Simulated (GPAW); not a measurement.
# The Y L₃ edge of YTe

YTe (space group Fm3̄m, No. 225), a = 6.080 Å. Nearest to the absorbing atom are six Te at 3.04 Å. The Y L₃ edge was computed with LDA in GPAW, from dipole transitions into the empty bands. One of the 8 atoms of the repeated cell carries a core hole, and the excited electron sits in the lowest empty state. Each line is drawn as a Gaussian of 1.5 eV full width that widens to 3.5 eV at 25 eV.

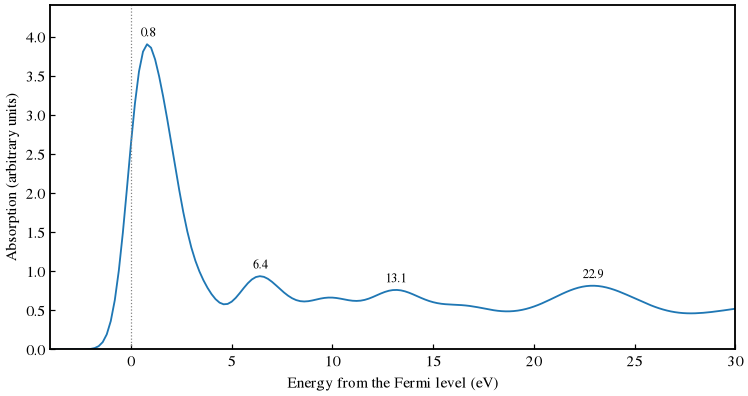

## Exercises

1. At what energy does the absorption peak in the range shown?
2. Where does the second highest maximum lie, and how high is it beside the highest?
3. Which states does this edge probe?

## Answers

1. 0.8 eV above the Fermi level.
2. At 6.4 eV, with 24 % of the height.
3. An L₃ edge shows transitions from the 2p level into empty d and, weakly, s states on the absorbing atom.

The L₂ edge, which follows at higher energy, isn't included. The cell is small for a core hole: its images are 6.1 Å away. Part of the fall towards the end of the range may be lost weight, since the method's partial waves grow incomplete there.

Run times and hardware (GPAW, LDA, YTe, cutoff 500 eV), all on 4 MPI ranks of Arm Neoverse V1, shared host:

| run | atoms | k-mesh | spectrum's k-mesh | empty bands | core hole | wall time |
| --- | --- | --- | --- | --- | --- | --- |
| SCF | 2 | 7×7×7 | – | – | – | 6.4 s |
| core-level spectrum | 8 | 4×4×4 | 5×5×5 | 156 | XCH | 2 min |
